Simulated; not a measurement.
# Si: what the fields show

```
Si
1.0
     5.47009    0.00000    0.00000
     0.00000    5.47009    0.00000
     0.00000    0.00000    5.47009
Si
8
Cartesian
  1.3675 1.3675 1.3675
  4.1026 4.1026 1.3675
  4.1026 1.3675 4.1026
  1.3675 4.1026 4.1026
  0.0000 0.0000 0.0000
  2.7350 2.7350 0.0000
  2.7350 0.0000 2.7350
  0.0000 2.7350 2.7350
```

Space group Fd-3m; a structure from a database of computed crystals, not necessarily the ambient phase.

The calculation used an electronic-structure code, DFT PBE, scalar-relativistic, plane waves, PAW.

In a PAW calculation such maps are meaningful between the atoms, not at the nuclei.

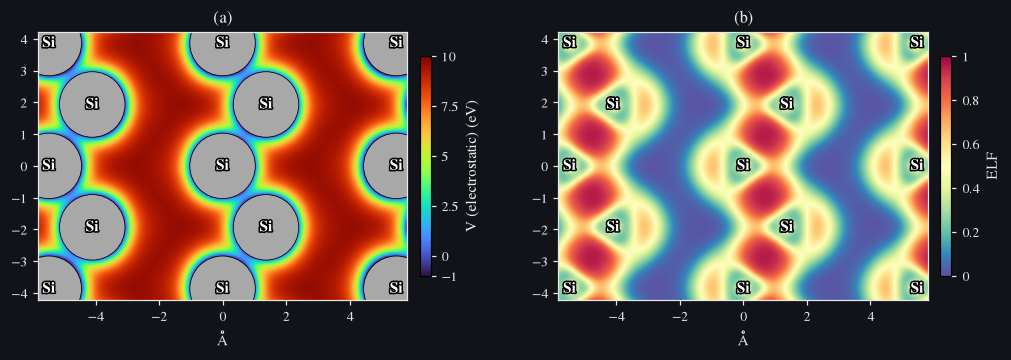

Figure 1. (a) electrostatic potential energy of an electron; (b) electron localisation function on the (110) plane of the conventional cell. Grey discs cover the atomic cores in the potential map.

Describe what can be read from this map.

- The plane passes through Si nuclei.
- Si–Si (2.37 Å): the ELF peaks at about 0.95 between the atoms, as expected for a shared electron pair.
- Outside the cores the potential energy rises away from the atoms and is highest about 2.4 Å from the nearest atoms; its zero is arbitrary.

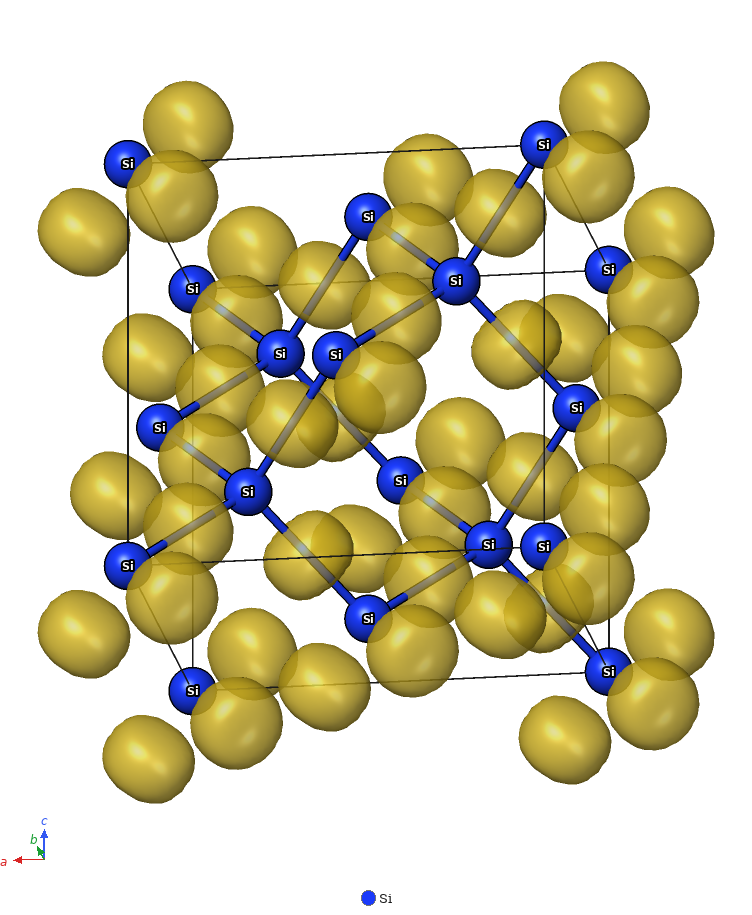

Figure 2. Isosurface of the ELF at 0.85 (yellow), seen at an oblique angle. Only the valence region is drawn (cores and ρ < 0.01 e/Å³ removed). Sticks mark near contacts.

Identify the bonds, lone pairs and shells in this picture.

The ELF exceeds this value in 16 regions between bonded Si–Si atoms (shared pairs), counted in one cell of 8 atoms. Any copies at cell faces, edges or corners count once.

Metal or insulator at this level of theory?

It is gapped, with a Kohn–Sham gap of 0.65 eV on the k-point mesh (the band edges may lie off the mesh, which would make the gap smaller).

The PBE cell relaxation behind this (2 atoms in its input) took 3.9 s of wall time on 4 threads of Intel Xeon at 2.1 GHz (Emerald Rapids), with a peak memory of 0.32 GiB. Command: `dft run input.yaml --threads 4 --pin off --max-ram 8192MiB --backend cpu --events-out ev --progress --plain --runs-dir out`. The host was shared with other jobs. The program was a development build.
